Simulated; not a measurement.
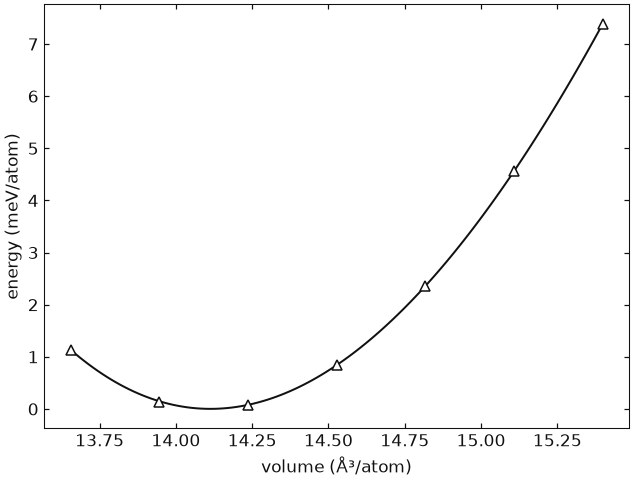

The picture above shows the energy against volume for NaH, space group Fm-3m (No. 225).

Structure:
```cif
data_structure
_symmetry_space_group_name_H-M 'P 1'
_symmetry_Int_Tables_number 1
_cell_length_a 3.4507
_cell_length_b 3.4507
_cell_length_c 3.4507
_cell_angle_alpha 60.000
_cell_angle_beta 60.000
_cell_angle_gamma 60.000
_cell_volume 29.05
loop_
_atom_site_label
_atom_site_type_symbol
_atom_site_fract_x
_atom_site_fract_y
_atom_site_fract_z
_atom_site_occupancy
Na1 Na 0.00000 0.00000 0.00000 1
H1 H 0.50000 0.50000 0.50000 1
```

How it was computed, with an electronic-structure code: all-electron LAPW DFT, no spin polarisation; energies at scaled volumes of the given cell, shape and fractions fixed, counted from the fit's minimum, third-order Birch-Murnaghan fit. Level: PBE.

- k mesh: 9×9×9
- occupations: Fermi–Dirac
- smearing width: 0.05 eV
- potentials: all electron LAPW, scalar relativistic
- program settings: basis error eV/atom 0.0005

From this curve and the settings, what does the calculation give for the pressure at the same points?

The pressure falls from 0.81 GPa at volume 13.66 Å³/atom to −1.72 GPa at 15.40 Å³/atom, and changes sign near 14.12 Å³/atom.

| volume (Å³/atom) | pressure (GPa) |
| --- | --- |
| 13.66 | 0.81 |
| 13.95 | 0.28 |
| 14.24 | −0.20 |
| 14.53 | −0.63 |
| 14.82 | −1.03 |
| 15.11 | −1.39 |
| 15.40 | −1.72 |

Timing: the PBE equation of state behind this (2 atoms in its input) needed 21 s (wall time) on one thread of Intel Xeon Platinum 8259CL (Skylake/Cascade Lake). The host was shared, and the program was a development build.
